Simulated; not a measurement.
**Molecular dynamics of SiSbH$_{3}$Cl (part 1 of 2)**

System: SiSbH$_{3}$Cl, multiplicity 2.
Method: ROKS r2SCAN-d4/def2-SVP.

The geometry comes from this level: PBE0-D4/def2-TZVP. Figures and captions count atoms from 1; the log counts them from 0 in places.

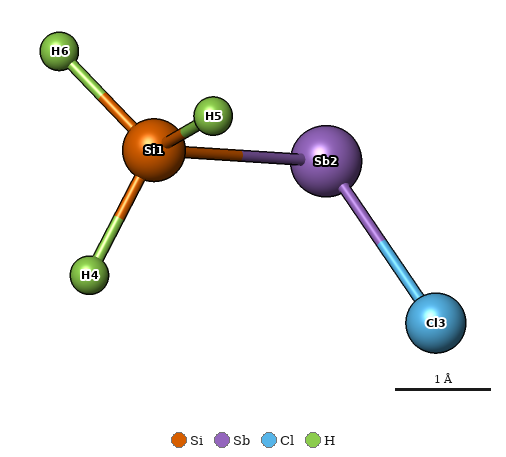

*The structure as given in the input (ball-and-stick view, seen at a tilt; atoms are numbered from 1 in the order of the input). Sticks mark near contacts.*

### Input file
```yaml
crystal:
  periodic: [false, false, false]
  atoms:
    - {symbol: Si, position_ang: [-0.560927, 0.386973, -0.252712]}
    - {symbol: Sb, position_ang: [1.787927, 0.351657, 0.807645]}
    - {symbol: Cl, position_ang: [1.850233, -2.005800, 0.766634]}
    - {symbol: H, position_ang: [-0.519272, -0.264600, -1.587359]}
    - {symbol: H, position_ang: [-1.518576, -0.334282, 0.624903]}
    - {symbol: H, position_ang: [-0.997385, 1.802153, -0.405410]}
basis:
  gaussian: {orbitals: def2-SVP}
magnetization: {spin_polarized: false, initial_magnetization: 1}
hamiltonian: {xc: {name: r2SCAN}, dispersion: d4}
md: {timestep: 1 fs, n_steps: 50, ensemble: nve, temperature: 300, initial_velocities: maxwell_boltzmann, seed: 6}
```

Launched with:
```bash
dft run in.yaml --threads 4 --pin off --events-out ev --progress --plain --max-ram 10444MiB
```

### Log
```
Functional definition: r2SCAN
  name "r2SCAN"
  cite "Furness, Kaplan, Ning, Perdew & Sun, J. Phys. Chem. Lett. 11, 8208 (2020) doi:10.1021/acs.jpclett.0c02405"
  cite "Furness, Kaplan, Ning, Perdew & Sun, J. Phys. Chem. Lett. 11, 9248 (2020) doi:10.1021/acs.jpclett.0c03077"
  parent r2scan
  parameter k0 = 0.174
  parameter k1 = 0.065
  parameter a1 = 4.9479
  exchange = r2scan_x(k0 = k0, k1 = k1, a1 = a1)
  correlation = r2scan_c
881 factors; their error is unknown
mean field evaluation 1: about -26981.0662 eV, gradient 1.4e1 eV
mean field evaluation 2: about -26979.8311 eV, gradient 2.3e1 eV
mean field evaluation 4: about -26981.8842 eV, gradient 1.8e0 eV
mean field evaluation 8: about -26981.8475 eV, gradient 1.9e-2 eV
mean field evaluation 16: about -26981.0162 eV, gradient 1.4e1 eV
mean field -26981.84749924 eV, -991.5646066440 hartree, gradient 1.3e-5 eV, S^2 0.750000; 0 other end points of the search recorded, 0 dependent functions left out
the calculation of the forces begins
reference -26981.84750957 eV, -991.5646070234 hartree; 29, 28 occupied and 48, 49 virtual orbitals, 881 factors
md step     0: t =     0.00 fs  T =   300.0 K  F+E_penalty+E_count = -26981.88360430 eV  E_kin = 0.155112 eV  conserved = -26981.72849230 eV  (34 SCF iters)
these checks for a lower state are left out or cut short: starts, cluster_reference, orbital_swaps, neighbouring_geometries, increment
881 factors; their error is unknown
mean field -26981.84086515 eV, -991.5643628455 hartree, gradient 2.4e-5 eV, S^2 0.750000; 0 other end points of the search recorded, 0 dependent functions left out
the calculation of the forces begins
reference -26981.84087548 eV, -991.5643632254 hartree; 29, 28 occupied and 48, 49 virtual orbitals, 881 factors
md step     1: t =     1.00 fs  T =   287.6 K  F+E_penalty+E_count = -26981.87694124 eV  E_kin = 0.148680 eV  conserved = -26981.72826158 eV  (29 SCF iters, 3 dispersion substeps)
[... from here on the SCF iterations and repeated set-up lines of each step are left out, up to the last step ...]
md step     2: t =     2.00 fs  T =   260.7 K  F+E_penalty+E_count = -26981.86257191 eV  E_kin = 0.134816 eV  conserved = -26981.72775640 eV  (30 SCF iters, 3 dispersion substeps)
md step     3: t =     3.00 fs  T =   233.8 K  F+E_penalty+E_count = -26981.84822910 eV  E_kin = 0.120865 eV  conserved = -26981.72736457 eV  (30 SCF iters, 3 dispersion substeps)
md step     4: t =     4.00 fs  T =   217.5 K  F+E_penalty+E_count = -26981.83984865 eV  E_kin = 0.112456 eV  conserved = -26981.72739259 eV  (30 SCF iters, 3 dispersion substeps)
md step     5: t =     5.00 fs  T =   211.6 K  F+E_penalty+E_count = -26981.83712121 eV  E_kin = 0.109388 eV  conserved = -26981.72773370 eV  (31 SCF iters, 3 dispersion substeps)
md step     6: t =     6.00 fs  T =   206.8 K  F+E_penalty+E_count = -26981.83496691 eV  E_kin = 0.106946 eV  conserved = -26981.72802069 eV  (30 SCF iters, 3 dispersion substeps)
md step     7: t =     7.00 fs  T =   195.0 K  F+E_penalty+E_count = -26981.82885998 eV  E_kin = 0.100834 eV  conserved = -26981.72802598 eV  (30 SCF iters, 3 dispersion substeps)
md step     8: t =     8.00 fs  T =   175.3 K  F+E_penalty+E_count = -26981.81840907 eV  E_kin = 0.090621 eV  conserved = -26981.72778769 eV  (32 SCF iters, 3 dispersion substeps)
md step     9: t =     9.00 fs  T =   153.9 K  F+E_penalty+E_count = -26981.80703400 eV  E_kin = 0.079559 eV  conserved = -26981.72747546 eV  (31 SCF iters, 3 dispersion substeps)
md step    10: t =    10.00 fs  T =   139.7 K  F+E_penalty+E_count = -26981.79948155 eV  E_kin = 0.072239 eV  conserved = -26981.72724264 eV  (31 SCF iters, 3 dispersion substeps)
md step    11: t =    11.00 fs  T =   139.6 K  F+E_penalty+E_count = -26981.79937874 eV  E_kin = 0.072198 eV  conserved = -26981.72718118 eV  (31 SCF iters, 3 dispersion substeps)
md step    12: t =    12.00 fs  T =   155.4 K  F+E_penalty+E_count = -26981.80767533 eV  E_kin = 0.080345 eV  conserved = -26981.72733056 eV  (31 SCF iters, 3 dispersion substeps)
md step    13: t =    13.00 fs  T =   182.4 K  F+E_penalty+E_count = -26981.82199526 eV  E_kin = 0.094325 eV  conserved = -26981.72766989 eV  (31 SCF iters, 3 dispersion substeps)
md step    14: t =    14.00 fs  T =   210.8 K  F+E_penalty+E_count = -26981.83706488 eV  E_kin = 0.108985 eV  conserved = -26981.72807975 eV  (32 SCF iters, 3 dispersion substeps)
md step    15: t =    15.00 fs  T =   228.9 K  F+E_penalty+E_count = -26981.84669134 eV  E_kin = 0.118349 eV  conserved = -26981.72834188 eV  (31 SCF iters, 3 dispersion substeps)
md step    16: t =    16.00 fs  T =   229.9 K  F+E_penalty+E_count = -26981.84713025 eV  E_kin = 0.118872 eV  conserved = -26981.72825825 eV  (31 SCF iters, 3 dispersion substeps)
md step    17: t =    17.00 fs  T =   216.7 K  F+E_penalty+E_count = -26981.83991983 eV  E_kin = 0.112057 eV  conserved = -26981.72786293 eV  (30 SCF iters, 3 dispersion substeps)
md step    18: t =    18.00 fs  T =   200.4 K  F+E_penalty+E_count = -26981.83112075 eV  E_kin = 0.103624 eV  conserved = -26981.72749651 eV  (29 SCF iters, 3 dispersion substeps)
md step    19: t =    19.00 fs  T =   190.9 K  F+E_penalty+E_count = -26981.82622736 eV  E_kin = 0.098723 eV  conserved = -26981.72750404 eV  (31 SCF iters, 3 dispersion substeps)
md step    20: t =    20.00 fs  T =   188.3 K  F+E_penalty+E_count = -26981.82518481 eV  E_kin = 0.097333 eV  conserved = -26981.72785139 eV  (31 SCF iters, 3 dispersion substeps)
md step    21: t =    21.00 fs  T =   183.1 K  F+E_penalty+E_count = -26981.82284551 eV  E_kin = 0.094661 eV  conserved = -26981.72818461 eV  (32 SCF iters, 3 dispersion substeps)
md step    22: t =    22.00 fs  T =   166.0 K  F+E_penalty+E_count = -26981.81407372 eV  E_kin = 0.085848 eV  conserved = -26981.72822561 eV  (34 SCF iters, 3 dispersion substeps)
md step    23: t =    23.00 fs  T =   135.4 K  F+E_penalty+E_count = -26981.79798870 eV  E_kin = 0.070014 eV  conserved = -26981.72797445 eV  (33 SCF iters, 3 dispersion substeps)
md step    24: t =    24.00 fs  T =    97.9 K  F+E_penalty+E_count = -26981.77823752 eV  E_kin = 0.050640 eV  conserved = -26981.72759729 eV  (33 SCF iters, 3 dispersion substeps)
md step    25: t =    25.00 fs  T =    64.4 K  F+E_penalty+E_count = -26981.76059008 eV  E_kin = 0.033322 eV  conserved = -26981.72726815 eV  (33 SCF iters, 3 dispersion substeps)
md step    26: t =    26.00 fs  T =    44.6 K  F+E_penalty+E_count = -26981.75017868 eV  E_kin = 0.023068 eV  conserved = -26981.72711092 eV  (32 SCF iters, 3 dispersion substeps)
md step    27: t =    27.00 fs  T =    43.1 K  F+E_penalty+E_count = -26981.74945777 eV  E_kin = 0.022266 eV  conserved = -26981.72719213 eV  (33 SCF iters, 3 dispersion substeps)
md step    28: t =    28.00 fs  T =    57.3 K  F+E_penalty+E_count = -26981.75713617 eV  E_kin = 0.029635 eV  conserved = -26981.72750149 eV  (33 SCF iters, 3 dispersion substeps)
md step    29: t =    29.00 fs  T =    78.4 K  F+E_penalty+E_count = -26981.76844583 eV  E_kin = 0.040540 eV  conserved = -26981.72790606 eV  (32 SCF iters, 3 dispersion substeps)
md step    30: t =    30.00 fs  T =    95.1 K  F+E_penalty+E_count = -26981.77732668 eV  E_kin = 0.049168 eV  conserved = -26981.72815909 eV  (32 SCF iters, 3 dispersion substeps)
md step    31: t =    31.00 fs  T =   100.9 K  F+E_penalty+E_count = -26981.78021900 eV  E_kin = 0.052173 eV  conserved = -26981.72804595 eV  (33 SCF iters, 3 dispersion substeps)
md step    32: t =    32.00 fs  T =    99.5 K  F+E_penalty+E_count = -26981.77909356 eV  E_kin = 0.051459 eV  conserved = -26981.72763501 eV  (33 SCF iters, 3 dispersion substeps)
md step    33: t =    33.00 fs  T =   102.2 K  F+E_penalty+E_count = -26981.78018434 eV  E_kin = 0.052862 eV  conserved = -26981.72732238 eV  (31 SCF iters, 3 dispersion substeps)
md step    34: t =    34.00 fs  T =   117.3 K  F+E_penalty+E_count = -26981.78811143 eV  E_kin = 0.060655 eV  conserved = -26981.72745608 eV  (32 SCF iters, 3 dispersion substeps)
md step    35: t =    35.00 fs  T =   141.1 K  F+E_penalty+E_count = -26981.80087362 eV  E_kin = 0.072939 eV  conserved = -26981.72793429 eV  (32 SCF iters, 3 dispersion substeps)
md step    36: t =    36.00 fs  T =   160.4 K  F+E_penalty+E_count = -26981.81127760 eV  E_kin = 0.082939 eV  conserved = -26981.72833858 eV  (31 SCF iters, 3 dispersion substeps)
md step    37: t =    37.00 fs  T =   163.6 K  F+E_penalty+E_count = -26981.81299396 eV  E_kin = 0.084603 eV  conserved = -26981.72839126 eV  (32 SCF iters, 3 dispersion substeps)
md step    38: t =    38.00 fs  T =   148.4 K  F+E_penalty+E_count = -26981.80486015 eV  E_kin = 0.076732 eV  conserved = -26981.72812833 eV  (31 SCF iters, 3 dispersion substeps)
md step    39: t =    39.00 fs  T =   121.6 K  F+E_penalty+E_count = -26981.79063662 eV  E_kin = 0.062892 eV  conserved = -26981.72774422 eV  (33 SCF iters, 3 dispersion substeps)
md step    40: t =    40.00 fs  T =    94.3 K  F+E_penalty+E_count = -26981.77616150 eV  E_kin = 0.048742 eV  conserved = -26981.72741971 eV  (33 SCF iters, 3 dispersion substeps)
md step    41: t =    41.00 fs  T =    75.8 K  F+E_penalty+E_count = -26981.76648061 eV  E_kin = 0.039216 eV  conserved = -26981.72726487 eV  (33 SCF iters, 3 dispersion substeps)
md step    42: t =    42.00 fs  T =    71.0 K  F+E_penalty+E_count = -26981.76401657 eV  E_kin = 0.036693 eV  conserved = -26981.72732336 eV  (33 SCF iters, 3 dispersion substeps)
md step    43: t =    43.00 fs  T =    77.9 K  F+E_penalty+E_count = -26981.76784847 eV  E_kin = 0.040278 eV  conserved = -26981.72757015 eV  (37 SCF iters, 3 dispersion substeps)
md step    44: t =    44.00 fs  T =    89.6 K  F+E_penalty+E_count = -26981.77419355 eV  E_kin = 0.046311 eV  conserved = -26981.72788212 eV  (32 SCF iters, 3 dispersion substeps)
md step    45: t =    45.00 fs  T =    97.4 K  F+E_penalty+E_count = -26981.77842979 eV  E_kin = 0.050383 eV  conserved = -26981.72804678 eV  (33 SCF iters, 3 dispersion substeps)
md step    46: t =    46.00 fs  T =    97.6 K  F+E_penalty+E_count = -26981.77836679 eV  E_kin = 0.050483 eV  conserved = -26981.72788398 eV  (33 SCF iters, 3 dispersion substeps)
md step    47: t =    47.00 fs  T =    95.4 K  F+E_penalty+E_count = -26981.77679360 eV  E_kin = 0.049338 eV  conserved = -26981.72745543 eV  (33 SCF iters, 3 dispersion substeps)
md step    48: t =    48.00 fs  T =   102.8 K  F+E_penalty+E_count = -26981.78028118 eV  E_kin = 0.053153 eV  conserved = -26981.72712779 eV  (31 SCF iters, 3 dispersion substeps)
md step    49: t =    49.00 fs  T =   128.5 K  F+E_penalty+E_count = -26981.79369457 eV  E_kin = 0.066445 eV  conserved = -26981.72724912 eV  (31 SCF iters, 3 dispersion substeps)
these checks for a lower state are left out or cut short: starts, cluster_reference, orbital_swaps, neighbouring_geometries, increment
881 factors; their error is unknown
mean field -26981.77950727 eV, -991.5621079851 hartree, gradient 2.7e-5 eV, S^2 0.750000; 0 other end points of the search recorded, 0 dependent functions left out
the calculation of the forces begins
reference -26981.77951776 eV, -991.5621083708 hartree; 29, 28 occupied and 48, 49 virtual orbitals, 881 factors
881 factors; their error is unknown
mean field evaluation 416: about -26981.7795 eV, gradient 2.7e-5 eV
mean field -26981.77950727 eV, -991.5621079851 hartree, gradient 2.7e-5 eV, S^2 0.750000; 1 other end points of the search recorded, 0 dependent functions left out
the calculation of the forces begins
reference -26981.77951776 eV, -991.5621083708 hartree; 29, 28 occupied and 48, 49 virtual orbitals, 881 factors
md step    50: t =    50.00 fs  T =   169.1 K  F+E_penalty+E_count = -26981.81517448 eV  E_kin = 0.087421 eV  conserved = -26981.72775356 eV  (35 SCF iters, 3 dispersion substeps)
```

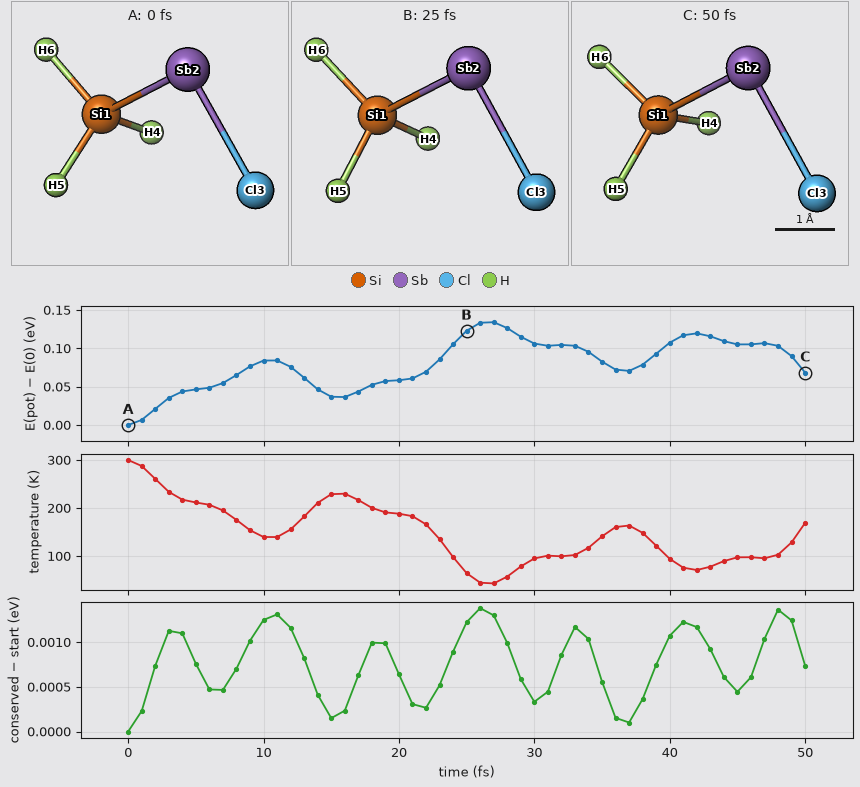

*Frames of the molecular dynamics (ball-and-stick, seen at a tilt) above the curves, on which the letters mark them.*

The trajectory kept here has 51 frames over 50 fs. The temperature starts at 300 K, ranges from 43 to 300 K and averages 101 K over the second half. The potential energy ends 0.068 eV above its first value. The conserved quantity stays within 0.0014 eV. After an unweighted best fit of the last frame on the first, the root-mean-square displacement is 0.10 Å.

```
Total energy: -26981.81518498 eV, -991.5634191167 hartree
Atom 0 at    -0.636960     0.394993    -0.284499 Å, force     0.591454    -0.583243     0.020280 eV/Å
Atom 1 at     1.806608     0.367665     0.814714 Å, force    -0.537258    -0.395486    -0.235899 eV/Å
Atom 2 at     1.854045    -2.068299     0.772583 Å, force    -0.057589     0.487593    -0.018027 eV/Å
Atom 3 at    -0.542488    -0.101131    -1.705894 Å, force    -0.025646    -0.186108     0.319117 eV/Å
Atom 4 at    -1.579302    -0.396914     0.577938 Å, force     0.154864    -0.045759    -0.202126 eV/Å
Atom 5 at    -1.185548     1.742229    -0.417300 Å, force    -0.125825     0.723002     0.116654 eV/Å
Dipole moment:    -0.033801     0.494436     0.007988 e Å
```

### Trajectory as extended XYZ (Å, eV, eV/Å), 31 of the 51 frames kept, from step=0 to step=50
```
6
Properties=species:S:1:pos:R:3:forces:R:3 step=0 time_fs=0.0 energy=-26981.88360 temperature=300.0
Si   -0.5609    0.3870   -0.2527    0.0630  -0.0052   0.0283
Sb    1.7879    0.3517    0.8076    0.1169   0.5847   0.0701
Cl    1.8502   -2.0058    0.7666   -0.0079  -0.5662  -0.0204
H    -0.5193   -0.2646   -1.5874   -0.0129  -0.0671  -0.1293
H    -1.5186   -0.3343    0.6249   -0.1040  -0.0732   0.0722
H    -0.9974    1.8022   -0.4054   -0.0552   0.1271  -0.0210
6
Properties=species:S:1:pos:R:3:forces:R:3 step=2 time_fs=2.0 energy=-26981.86257 temperature=260.7
Si   -0.5715    0.3871   -0.2569    0.2431  -0.5995   0.0101
Sb    1.7906    0.3517    0.8088    0.0088   0.5775   0.0114
Cl    1.8506   -2.0065    0.7670   -0.0099  -0.5528  -0.0192
H    -0.5289   -0.2201   -1.6232   -0.0248  -0.1405   0.0921
H    -1.5314   -0.3182    0.6449   -0.0010  -0.0791  -0.0834
H    -1.0157    1.7618   -0.4289   -0.2162   0.7945  -0.0110
6
Properties=species:S:1:pos:R:3:forces:R:3 step=3 time_fs=3.0 energy=-26981.84823 temperature=233.8
Si   -0.5767    0.3869   -0.2591    0.2769  -0.7192  -0.0173
Sb    1.7919    0.3517    0.8094   -0.0438   0.5703  -0.0169
Cl    1.8508   -2.0071    0.7672   -0.0113  -0.5414  -0.0187
H    -0.5340   -0.1996   -1.6404   -0.0297  -0.1714   0.2036
H    -1.5380   -0.3114    0.6541    0.0506  -0.0756  -0.1604
H    -1.0276    1.7516   -0.4408   -0.2427   0.9373   0.0096
6
Properties=species:S:1:pos:R:3:forces:R:3 step=5 time_fs=5.0 energy=-26981.83712 temperature=211.6
Si   -0.5868    0.3858   -0.2633    0.2013  -0.3893  -0.1107
Sb    1.7946    0.3520    0.8106   -0.1449   0.5497  -0.0707
Cl    1.8511   -2.0087    0.7676   -0.0144  -0.5107  -0.0179
H    -0.5452   -0.1640   -1.6680   -0.0357  -0.2348   0.3565
H    -1.5496   -0.2998    0.6673    0.1129  -0.0803  -0.2682
H    -1.0581    1.7577   -0.4640   -0.1193   0.6654   0.1110
6
Properties=species:S:1:pos:R:3:forces:R:3 step=7 time_fs=7.0 energy=-26981.82886 temperature=195.0
Si   -0.5966    0.3841   -0.2677    0.0599   0.3761  -0.1925
Sb    1.7972    0.3525    0.8118   -0.2403   0.5190  -0.1197
Cl    1.8515   -2.0108    0.7680   -0.0174  -0.4707  -0.0174
H    -0.5577   -0.1374   -1.6823   -0.0343  -0.3055   0.3637
H    -1.5569   -0.2913    0.6704    0.0969  -0.1171  -0.2825
H    -1.0929    1.7883   -0.4829    0.1352  -0.0018   0.2484
```

Time and hardware: the run behind this (6 atoms in its input) took 2 min on 4 threads of Arm Neoverse V1. The host was shared with other jobs. The program was a development build.
